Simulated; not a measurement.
# Dielectric function and optical constants of NaBrO4 (model structure)

What colour and refractive index does NaBrO4 (model structure) have at this level of theory? The cell was made here by substitution or stacking, whether or not such a phase is known. It was built so: All Cl replaced by Br and K replaced by Na in the F-43m structure of KClO4.

Method: DFT, PBE, plane-wave PAW, default files, scalar-relativistic, independent-particle optical response without local fields.

### Step 1. Set-up

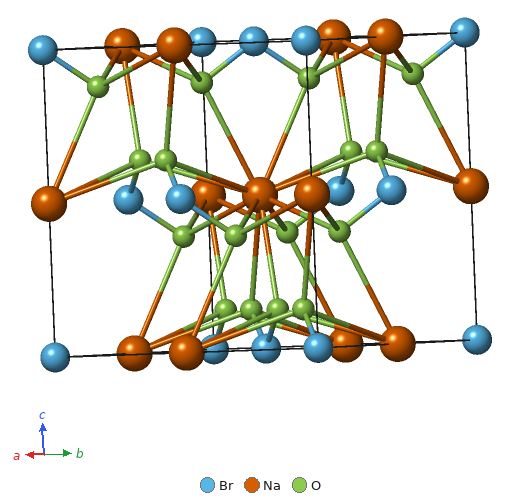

Start, viewed from a free direction; bromine blue, sodium orange, oxygen green. This picture shows the conventional cell, with its axes. Bonds to atoms that aren't drawn are left out. Some periodic images of atoms are drawn too.

### Step 2. Relaxation

Spectra hang on bond lengths, so the cell is first brought to its minimum.

This step: DFT, PBE, plane-wave PAW, default files, scalar-relativistic, relaxation.

input.yaml reads:

```yaml
crystal:
  lattice:
    - [0.0, 3.62275308, 3.62275308]
    - [3.62275308, 0.0, 3.62275308]
    - [3.62275308, 3.62275308, 0.0]
  atoms:
    - { symbol: Br, position: [0.0, 0.0, 0.0] }
    - { symbol: Na, position: [0.5, 0.5, 0.5] }
    - { symbol: O, position: [0.381, 0.873, 0.873] }
    - { symbol: O, position: [0.873, 0.873, 0.873] }
    - { symbol: O, position: [0.873, 0.873, 0.381] }
    - { symbol: O, position: [0.873, 0.381, 0.873] }
kpoints:
  mp_grid: { grid: [6, 6, 6] }
scf:
  occupations: { method: fermi_dirac, width: 0.05 }
hamiltonian:
  xc: pbe
  pseudopotentials: { kind: paw }
output:
  forces: true
  stress: true
relax:
  f_tol: 0.02
  max_steps: 50
  cell: {}
```

Command:

```sh
> dft run input.yaml --threads 2 --pin off --max-ram 5120MiB --backend cpu --events-out ev --progress --plain --runs-dir out
```

Numbers of over 12 decimals in the logs are rounded to 6 here.

The log of the run:

```text
Engine: dft, aarch64-unknown-linux-gnu
Pseudopotentials: kind: paw
Pseudopotential: Br, paw, valence charge 7, recommended cutoff 420 eV (normal), Br.paw
Pseudopotential: Na, paw, valence charge 9, recommended cutoff 420 eV (normal), Na.paw
Pseudopotential: O, paw, valence charge 6, recommended cutoff 420 eV (normal), O.paw
Functional definition: PBE
  parameter kappa = 0.804
  parameter beta = 0.066725
  exchange = pbe_x(kappa = kappa, mu = beta*pi^2/3)
  correlation = pbe_c(beta = beta)
Crystal: 6 atoms, lattice volume = 95.092 Å³
Basis set: ecut = 420 eV, 1837 PW (Γ), exchange–correlation on 72×72×72 points (8 copies of the dense FFT grid, shifted against one another)
Bands: 26, of which v1, the nominal top of the filled ones, is band 20 counted from 1 (19 counted from 0)
Symmetry: 24 space group operations
Space group: F-43m (ITA 216), of the structure as read, at distance tolerance 4.6e-5 Å
k-points: 16 of 216 (time reversal used)
Non-local potential: Br, projectors of the file, l = 0: 2, l = 1: 2, l = 2: 2
Non-local potential: Na, projectors of the file, l = 0: 3, l = 1: 2, l = 2: 1
Non-local potential: O, projectors of the file, l = 0: 2, l = 1: 2, l = 2: 1
PAW form: soft (Blöchl's): semilocal exchange-correlation on the pseudo side does not see the compensation charge
PAW one-centre angular grid: Br, 110 points (default); XC on 64 Gauss nodes
PAW one-centre angular grid: Na, 110 points (default); XC on 64 Gauss nodes
PAW one-centre angular grid: O, 110 points (default); XC on 64 Gauss nodes
Initial density: superposition of atomic densities (neutral atoms: chi_scale 0, normalization atom), corrected by the library's trained network
Initial wavefunctions: pseudopotential atomic-orbital guess
Functional: x = pbe(κ = 0.804, μ = 0.219515), c = pbe(β = 0.066725)
SCF iter   1: F=—  HF=-6529.855134 eV  |F-HF|=—  |Δ(HF+E_count)|=         —  Δρ=3.56e-3  dr2=1.24e-2  ethr=1.77e-3  ⟨swp⟩=7.2  Hψ=2299  notcnv=0
preconditioner: auto → none  [insulator: Δε(μ)=3.325 eV  Ē_g=16.917 eV  σ=0.050 eV  W_gap=1.00  n_scr=14 (ndim 8)  ℏωp=23.5 eV  f_vac=0.218  D(μ)=0.00/eV (n_scr^D=0)  ε∞_Penn≈2.9]
SCF iter   2: F=—  HF=-6529.856893 eV  |F-HF|=—  |Δ(HF+E_count)|=   1.76e-3  Δρ=1.51e-3  dr2=2.64e-3  ethr=3.09e-5  ⟨swp⟩=2.8  Hψ=900  notcnv=0  defer=18
SCF iter   3: F=—  HF=-6529.857984 eV  |F-HF|=—  |Δ(HF+E_count)|=   1.09e-3  Δρ=7.91e-4  dr2=5.49e-4  ethr=6.60e-6  ⟨swp⟩=2.0  Hψ=633  notcnv=0  defer=18
SCF iter   4: F=—  HF=-6529.858690 eV  |F-HF|=—  |Δ(HF+E_count)|=   7.06e-4  Δρ=3.03e-4  dr2=9.10e-5  ethr=1.37e-6  ⟨swp⟩=2.0  Hψ=623  notcnv=0  defer=18
SCF iter   5: F=—  HF=-6529.858781 eV  |F-HF|=—  |Δ(HF+E_count)|=   9.15e-5  Δρ=7.95e-5  dr2=4.36e-6  ethr=2.27e-7  ⟨swp⟩=2.0  Hψ=615  notcnv=0  defer=18
SCF iter   6: F=—  HF=-6529.858789 eV  |F-HF|=—  |Δ(HF+E_count)|=   8.05e-6  Δρ=2.42e-5  dr2=2.18e-7  ethr=1.09e-8  ⟨swp⟩=2.5  Hψ=719  notcnv=0  defer=18
SCF iter   7: F=-6529.858790 eV  HF=-6529.858790 eV  |F-HF|=9.20e-9  |Δ(HF+E_count)|=   4.99e-7  Δρ=3.30e-6  dr2=3.49e-9  ethr=2.50e-10  ⟨swp⟩=5.0  Hψ=1627  notcnv=0
SCF 1 converged in 7 iterations: F = -6529.858790 eV  dr2 = 3.49e-9
  greatest PAW one-centre occupation: 0.999 electrons in one spin orbital (limit 2), on the Na atom at site 1 (counted from 0), in its partial waves of l = 0
relax step   1: F+E_penalty+E_count = -6529.85879001 eV  Δ(F+E_penalty+E_count) = +0.000e0 eV  max|allowed force component| = 8.653e-1 eV/Å  Δτ_max = 0.0000 Å  P = +12.036 GPa  Ω = 95.092 Å³  (7 SCF iters, dr2 threshold 1.00e-7 eV, accepted)
Crystal: 6 atoms, lattice volume = 109.448 Å³
Basis set: ecut = 420 eV, 2109 PW (Γ), exchange–correlation on 72×72×72 points (8 copies of the dense FFT grid, shifted against one another)
Initial density: handed on by an earlier stage of this run
Initial wavefunctions: those handed on with the density
iter 1 solved again at ethr=1.17e-3 eV; its pass at ethr=3.10e-3 eV (dr2=4.67e-1 eV) is discarded
SCF iter   1: F=—  HF=-6530.321402 eV  |F-HF|=—  |Δ(HF+E_count)|=         —  Δρ=2.30e-2  dr2=4.68e-1  ethr=1.17e-3  ⟨swp⟩=1.1  Hψ=2286  notcnv=0
preconditioner: auto → none  [insulator: Δε(μ)=3.147 eV  Ē_g=16.312 eV  σ=0.050 eV  W_gap=1.00  n_scr=14 (ndim 8)  ℏωp=21.9 eV  f_vac=0.282  D(μ)=0.00/eV (n_scr^D=0)  ε∞_Penn≈2.8]
SCF iter   2: F=—  HF=-6530.232352 eV  |F-HF|=—  |Δ(HF+E_count)|=   8.91e-2  Δρ=1.27e-2  dr2=1.49e-1  ethr=1.17e-3  ⟨swp⟩=3.0  Hψ=728  notcnv=0
SCF iter   3: F=—  HF=-6530.194170 eV  |F-HF|=—  |Δ(HF+E_count)|=   3.82e-2  Δρ=5.97e-3  dr2=1.28e-2  ethr=3.73e-4  ⟨swp⟩=2.0  Hψ=697  notcnv=0
SCF iter   4: F=—  HF=-6530.192345 eV  |F-HF|=—  |Δ(HF+E_count)|=   1.83e-3  Δρ=1.52e-3  dr2=8.01e-4  ethr=3.20e-5  ⟨swp⟩=2.1  Hψ=774  notcnv=0  defer=15
SCF iter   5: F=—  HF=-6530.192260 eV  |F-HF|=—  |Δ(HF+E_count)|=   8.44e-5  Δρ=1.78e-4  dr2=1.03e-5  ethr=2.00e-6  ⟨swp⟩=2.5  Hψ=679  notcnv=0  defer=15
SCF iter   6: F=—  HF=-6530.192269 eV  |F-HF|=—  |Δ(HF+E_count)|=   9.34e-6  Δρ=4.67e-5  dr2=7.33e-7  ethr=2.56e-8  ⟨swp⟩=2.3  Hψ=660  notcnv=0  defer=15
SCF iter   7: F=-6530.192270 eV  HF=-6530.192270 eV  |F-HF|=6.81e-9  |Δ(HF+E_count)|=   5.81e-7  Δρ=5.84e-6  dr2=1.60e-8  ethr=1.50e-9  ⟨swp⟩=4.7  Hψ=1470  notcnv=0
SCF 2 converged in 7 iterations: F = -6530.192270 eV  dr2 = 1.60e-8
relax step   2: F+E_penalty+E_count = -6530.19227008 eV  Δ(F+E_penalty+E_count) = -3.335e-1 eV  max|allowed force component| = 6.399e-1 eV/Å  Δτ_max = 0.0547 Å  P = +3.705 GPa  Ω = 109.448 Å³  energy of the carried Pulay correction = -4.477e-2 eV  (7 SCF iters, dr2 threshold 6.00e-7 eV, accepted)
Crystal: 6 atoms, lattice volume = 108.902 Å³
iter 1 solved again at ethr=2.76e-4 eV; its pass at ethr=3.10e-3 eV (dr2=1.10e-1 eV) is discarded
SCF iter   1: F=—  HF=-6530.250807 eV  |F-HF|=—  |Δ(HF+E_count)|=         —  Δρ=1.72e-2  dr2=1.11e-1  ethr=2.76e-4  ⟨swp⟩=2.1  Hψ=2036  notcnv=0
preconditioner: auto → none  [insulator: Δε(μ)=2.430 eV  Ē_g=15.878 eV  σ=0.050 eV  W_gap=1.00  n_scr=14 (ndim 8)  ℏωp=21.9 eV  f_vac=0.267  D(μ)=0.00/eV (n_scr^D=0)  ε∞_Penn≈2.9]
SCF iter   2: F=—  HF=-6530.225327 eV  |F-HF|=—  |Δ(HF+E_count)|=   2.55e-2  Δρ=7.64e-3  dr2=2.27e-2  ethr=2.76e-4  ⟨swp⟩=2.8  Hψ=764  notcnv=0
SCF iter   3: F=—  HF=-6530.221997 eV  |F-HF|=—  |Δ(HF+E_count)|=   3.33e-3  Δρ=3.86e-3  dr2=5.24e-3  ethr=5.66e-5  ⟨swp⟩=2.0  Hψ=691  notcnv=0
SCF iter   4: F=—  HF=-6530.221553 eV  |F-HF|=—  |Δ(HF+E_count)|=   4.44e-4  Δρ=1.86e-3  dr2=6.60e-4  ethr=1.31e-5  ⟨swp⟩=2.6  Hψ=647  notcnv=0
SCF iter   5: F=—  HF=-6530.221574 eV  |F-HF|=—  |Δ(HF+E_count)|=   2.06e-5  Δρ=5.46e-4  dr2=4.78e-5  ethr=1.65e-6  ⟨swp⟩=2.4  Hψ=720  notcnv=0
SCF iter   6: F=—  HF=-6530.221575 eV  |F-HF|=—  |Δ(HF+E_count)|=   9.74e-7  Δρ=7.46e-5  dr2=9.46e-7  ethr=1.19e-7  ⟨swp⟩=2.1  Hψ=720  notcnv=0
SCF iter   7: F=-6530.221575 eV  HF=-6530.221575 eV  |F-HF|=7.38e-10  |Δ(HF+E_count)|=   2.95e-7  Δρ=5.26e-6  dr2=6.53e-9  ethr=1.50e-9  ⟨swp⟩=4.9  Hψ=1479  notcnv=0
SCF 3 converged in 7 iterations: F = -6530.221575 eV  dr2 = 6.53e-9
relax step   3: F+E_penalty+E_count = -6530.22157480 eV  Δ(F+E_penalty+E_count) = -2.930e-2 eV  max|allowed force component| = 4.004e-1 eV/Å  Δτ_max = 0.0458 Å  P = -1.076 GPa  Ω = 108.902 Å³  energy of the carried Pulay correction = -4.319e-2 eV  (7 SCF iters, dr2 threshold 6.00e-7 eV, accepted)
[... from here on, the SCF cycles and remarks between the steps are left out ...]
relax step   4: F+E_penalty+E_count = -6530.24845238 eV  Δ(F+E_penalty+E_count) = -2.688e-2 eV  max|allowed force component| = 3.330e-2 eV/Å  Δτ_max = 0.0251 Å  P = -0.051 GPa  Ω = 110.924 Å³  energy of the carried Pulay correction = -4.903e-2 eV  (6 SCF iters, dr2 threshold 6.00e-7 eV, accepted)
relax step   5: F+E_penalty+E_count = -6530.24790540 eV  Δ(F+E_penalty+E_count) = +5.470e-4 eV  max|allowed force component| = 2.532e-3 eV/Å  Δτ_max = 0.0027 Å  P = +0.020 GPa  Ω = 111.214 Å³  energy of the carried Pulay correction = -4.986e-2 eV  (5 SCF iters, dr2 threshold 6.93e-8 eV, accepted)
relax step   6: F+E_penalty+E_count = -6530.36326876 eV  Δ(F+E_penalty+E_count) = -1.154e-1 eV  max|allowed force component| = 2.539e-4 eV/Å  Δτ_max = 0.0000 Å  P = +1.490 GPa  Ω = 111.214 Å³  stress off target by 1.49e0 GPa  SCF on the basis re-selected at this cell (its energy is not comparable with the rows above)  (7 SCF iters)
relax step   7: F+E_penalty+E_count = -6530.37676253 eV  Δ(F+E_penalty+E_count) = -1.349e-2 eV  max|allowed force component| = 2.094e-2 eV/Å  Δτ_max = 0.0169 Å  P = +0.783 GPa  Ω = 115.179 Å³  energy of the carried Pulay correction = -1.292e-2 eV  (6 SCF iters, dr2 threshold 6.00e-7 eV, accepted)
relax step   8: F+E_penalty+E_count = -6530.37044054 eV  Δ(F+E_penalty+E_count) = +6.322e-3 eV  max|allowed force component| = 1.505e-3 eV/Å  Δτ_max = 0.0133 Å  P = +0.109 GPa  Ω = 118.771 Å³  energy of the carried Pulay correction = -2.791e-2 eV  (6 SCF iters, dr2 threshold 6.00e-7 eV, accepted)
relax step   9: F+E_penalty+E_count = -6530.36754708 eV  Δ(F+E_penalty+E_count) = +2.893e-3 eV  max|allowed force component| = 4.291e-4 eV/Å  Δτ_max = 0.0025 Å  P = +0.011 GPa  Ω = 119.428 Å³  energy of the carried Pulay correction = -3.103e-2 eV  (6 SCF iters, dr2 threshold 2.99e-8 eV, accepted)
relax step  10: F+E_penalty+E_count = -6530.40123134 eV  Δ(F+E_penalty+E_count) = -3.368e-2 eV  max|allowed force component| = 1.250e-3 eV/Å  Δτ_max = 0.0000 Å  P = +0.097 GPa  Ω = 119.428 Å³  stress off target by 9.69e-2 GPa  SCF on the basis re-selected at this cell (its energy is not comparable with the rows above)  (7 SCF iters)
relax step  11: F+E_penalty+E_count = -6530.39949400 eV  Δ(F+E_penalty+E_count) = +1.737e-3 eV  max|allowed force component| = 1.600e-3 eV/Å  Δτ_max = 0.0030 Å  P = +0.014 GPa  Ω = 120.172 Å³  energy of the carried Pulay correction = -1.989e-3 eV  (6 SCF iters, dr2 threshold 2.35e-8 eV, accepted)
iter 1 solved again at ethr=1.72e-6 eV; its pass at ethr=3.10e-3 eV (dr2=6.87e-4 eV) is discarded
SCF iter   1: F=—  HF=-6530.399125 eV  |F-HF|=—  |Δ(HF+E_count)|=         —  Δρ=1.89e-4  dr2=1.76e-6  ethr=1.72e-6  ⟨swp⟩=4.1  Hψ=3347  notcnv=0
eigensolver tolerance schedule: the retry pair's looser diagonalisation over-reported the residual by 388.76 of it (diagonalisation noise at 0.27 of the residual, at the tolerance the schedule requests for it); recorded, not acted on — ethr = c·dr2/N_el stays at c = 1.0e-1
preconditioner: auto → Resta (q_TF=auto, 2.271 Å⁻¹)  ε∞=2.7  [insulator: Δε(μ)=2.852 eV  Ē_g=15.961 eV  σ=0.050 eV  W_gap=1.00  n_scr=26 (ndim 8)  ℏωp=20.9 eV  f_vac=0.308  D(μ)=0.00/eV (n_scr^D=0)  ε∞_Penn≈2.7]
SCF iter   2: F=—  HF=-6530.400743 eV  |F-HF|=—  |Δ(HF+E_count)|=   1.62e-3  Δρ=9.45e-5  dr2=2.94e-7  ethr=4.41e-9  ⟨swp⟩=3.0  Hψ=937  notcnv=0
SCF iter   3: F=—  HF=-6530.401539 eV  |F-HF|=—  |Δ(HF+E_count)|=   7.95e-4  Δρ=1.77e-5  dr2=4.13e-8  ethr=7.34e-10  ⟨swp⟩=3.6  Hψ=919  notcnv=0
SCF iter   4: F=—  HF=-6530.401575 eV  |F-HF|=—  |Δ(HF+E_count)|=   3.69e-5  Δρ=3.55e-6  dr2=1.06e-8  ethr=1.03e-10  ⟨swp⟩=2.3  Hψ=705  notcnv=0
SCF iter   5: F=—  HF=-6530.401576 eV  |F-HF|=—  |Δ(HF+E_count)|=   9.53e-7  Δρ=1.31e-6  dr2=2.85e-9  ethr=2.65e-11  ⟨swp⟩=2.4  Hψ=670  notcnv=0
SCF iter   6: F=—  HF=-6530.401576 eV  |F-HF|=—  |Δ(HF+E_count)|=   2.72e-9  Δρ=4.42e-7  dr2=6.19e-10  ethr=7.12e-12  ⟨swp⟩=2.0  Hψ=520  notcnv=0
SCF iter   7: F=-6530.401576 eV  HF=-6530.401576 eV  |F-HF|=7.00e-11  |Δ(HF+E_count)|=   2.07e-9  Δρ=1.28e-7  dr2=4.37e-11  ethr=1.00e-12  ⟨swp⟩=4.0  Hψ=1829  notcnv=0
SCF 12 converged in 7 iterations: F = -6530.401576 eV  dr2 = 4.37e-11
relax step  12: F+E_penalty+E_count = -6530.40157643 eV  Δ(F+E_penalty+E_count) = -2.082e-3 eV  max|allowed force component| = 1.574e-3 eV/Å  Δτ_max = 0.0000 Å  P = +0.019 GPa  Ω = 120.172 Å³  stress off target by 1.90e-2 GPa  SCF on the basis re-selected at this cell (its energy is not comparable with the rows above)  (7 SCF iters)
basis re-selected at this cell: Δ(F+E_penalty+E_count) = -2.082e-3 eV, ΔP = +0.005 GPa vs the last step (what re-selecting the basis moved, of the pressure what is left beyond the Pulay correction that the steps carried, after the strain that the cell walked since its last selection, with what the two solves' SCF thresholds leave and, on support functions, any second-order correction that the steps lacked; it is no m [...]
SCF converged after 7 iterations
Free energy (F): -6530.401576 eV
Harris-Foulkes:  -6530.401576 eV  (|F-HF|=7.00e-11)
Internal energy: -6530.401576 eV  (E = F + TS)
E sigma→0 (E₀):  -6530.401576 eV
Fermi energy:    1.478541 eV
--- Per-component energies (eV) ---
  E_band       = -465.664385
  E_kinetic    = 948.247324
  E_local      = -3817.511057  (includes V_loc(G=0)·N_el)
  E_nonlocal   = 375.446145
  E_hartree    = 1373.547869
  E_xc         = -595.171927
  E_vxc        = -526.515700  (∫ρ·V_xc dr)
  E_paw        = -3141.175636  (= ΣΔE_a)
  E_vpaw       = -192.435977  (= ΣTr[D̂ρ^β])
  E_aug_tail   = 0.009355  (compensation charges beyond the density's cutoff)
  E_ewald      = -1673.793649
  E_smearing   = -0.000000  (= −TS)
  E_closure    = -0.000000  (closes the sum)
  Σ components = -6530.401576   (vs F -6530.401576, Δ=0.00e0)
--- Forces (eV/Å), atoms counted from 1 ---
  atom   1  Br     0.00000000     0.00000000     0.00000000
  atom   2  Na    -0.00000000    -0.00000000    -0.00000000
  atom   3  O     -0.00157426     0.00157426     0.00157426
  atom   4  O     -0.00157426    -0.00157426    -0.00157426
  atom   5  O      0.00157426     0.00157426    -0.00157426
  atom   6  O      0.00157426    -0.00157426     0.00157426
  max |Σ_I F_I| component: 1.03e-16 eV/Å
--- Stress (GPa, compression-positive) ---
        0.018983      -0.000000      -0.000000
       -0.000000       0.018983       0.000000
       -0.000000       0.000000       0.018983
  P = ⅓ Tr σ = 0.0190 GPa (0.190 kbar)
--- Relaxed structure (9 steps of the walk, 9 accepted, 3 SCFs on fresh bases) ---
  F+E_penalty+E_count = -6530.40157643 eV   max|allowed force component| = 1.574e-3 eV/Å   (the final SCF, on the basis selected at the relaxed cell)
  cell:  # Å, volume = 120.1720 Å³
    - [0, 3.916737, 3.916737]
    - [3.916737, 0, 3.916737]
    - [3.916737, 3.916737, 0]
  atoms:
    - { symbol: Br, position: [-1.0474651514751411e-19, 9.327427777421559e-19, -3.142395454425453e-19] }
    - { symbol: Na, position: [0.5, 0.5, 0.5] }
    - { symbol: O, position: [0.363665, 0.878778, 0.878778] }
    - { symbol: O, position: [0.878778, 0.878778, 0.878778] }
    - { symbol: O, position: [0.878778, 0.878778, 0.363665] }
    - { symbol: O, position: [0.878778, 0.363665, 0.878778] }
```

Wall time 19 s (2 threads of Arm Neoverse V2, shared host); peak memory 0.36 GiB.

The steps of the relaxation:

| step | energy less that of the first step (eV) | largest force component (eV/Å) | pressure (GPa) | volume (Å³) |
| --- | --- | --- | --- | --- |
| 1 | 0.0000 | 0.8653 | 12.04 | 95.09 |
| 2 | -0.3335 | 0.6399 | 3.71 | 109.45 |
| 3 | -0.3628 | 0.4004 | -1.08 | 108.90 |
| 4 | -0.3897 | 0.0333 | -0.05 | 110.92 |
| 5 | -0.3891 | 0.0025 | 0.02 | 111.21 |
| 6* | -0.5045 | 0.0003 | 1.49 | 111.21 |
| 7 | -0.5180 | 0.0209 | 0.78 | 115.18 |
| 8 | -0.5117 | 0.0015 | 0.11 | 118.77 |
| 9 | -0.5088 | 0.0004 | 0.01 | 119.43 |
| 10* | -0.5424 | 0.0013 | 0.10 | 119.43 |
| 11 | -0.5407 | 0.0016 | 0.01 | 120.17 |
| 12* | -0.5428 | 0.0016 | 0.02 | 120.17 |

Relaxation steps marked * repeat the geometry before them on a plane-wave basis chosen anew for their cell, so energy and pressure can jump there.

Forces are held to the 24 operations that the run works with; a distortion that breaks them can't arise in this run.

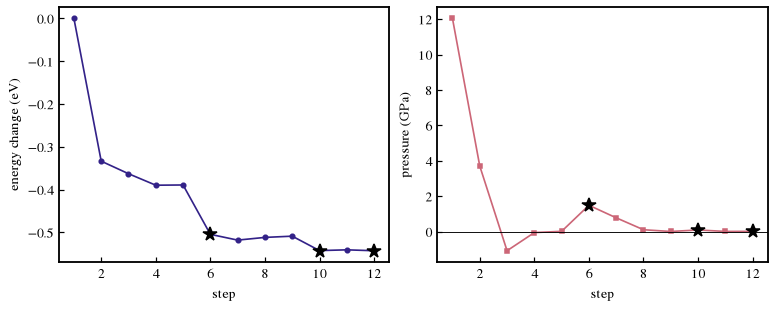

Energy and pressure along the relaxation. Stars mark steps on a basis chosen anew.

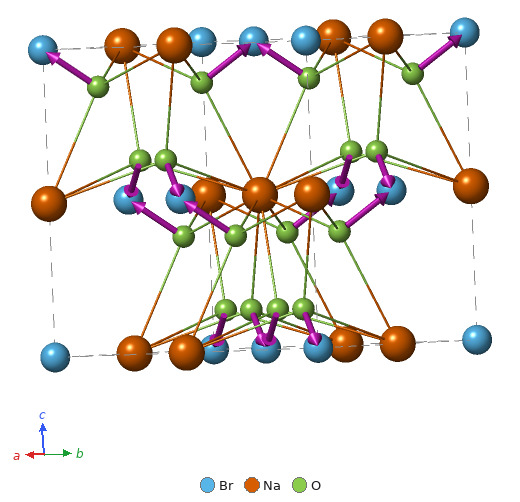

Displacements in the relaxation, exaggerated, measured against the changing cell; the longest in the cell stands for 0.08 Å. Bonds to atoms that aren't drawn are left out. Some periodic images of atoms are drawn too.

| conventional cell, symmetrised | before | after | change |
| --- | --- | --- | --- |
| a (Å) | 7.246 | 7.833 | +8.1 % |
| b (Å) | 7.246 | 7.833 | +8.1 % |
| c (Å) | 7.246 | 7.833 | +8.1 % |
| volume (Å³/atom) | 15.85 | 20.03 | +26.4 % |

The atoms that moved most (Å, as changes of fractional coordinates times the final cell):

| atom | dx | dy | dz | length |
| --- | --- | --- | --- | --- |
| O3 | 0.045 | -0.045 | -0.045 | 0.078 |
| O5 | -0.045 | -0.045 | 0.045 | 0.078 |
| O6 | -0.045 | 0.045 | -0.045 | 0.078 |
| O4 | 0.045 | 0.045 | 0.045 | 0.078 |

The relaxation ends with a largest force component of 0.0016 eV/Å and a pressure of 0.02 GPa.

(Continued in part 2 of 3.)

[Logs are printed without paths, hosts, clocks, repeated set-up lines and the standing remarks that a program may print on its own settings, such as how far it seeks lower states.]

[Hosts, paths, dates, database ids (printed as entryN), source tags and the programs' standing remarks are cut or masked in the printed files.]
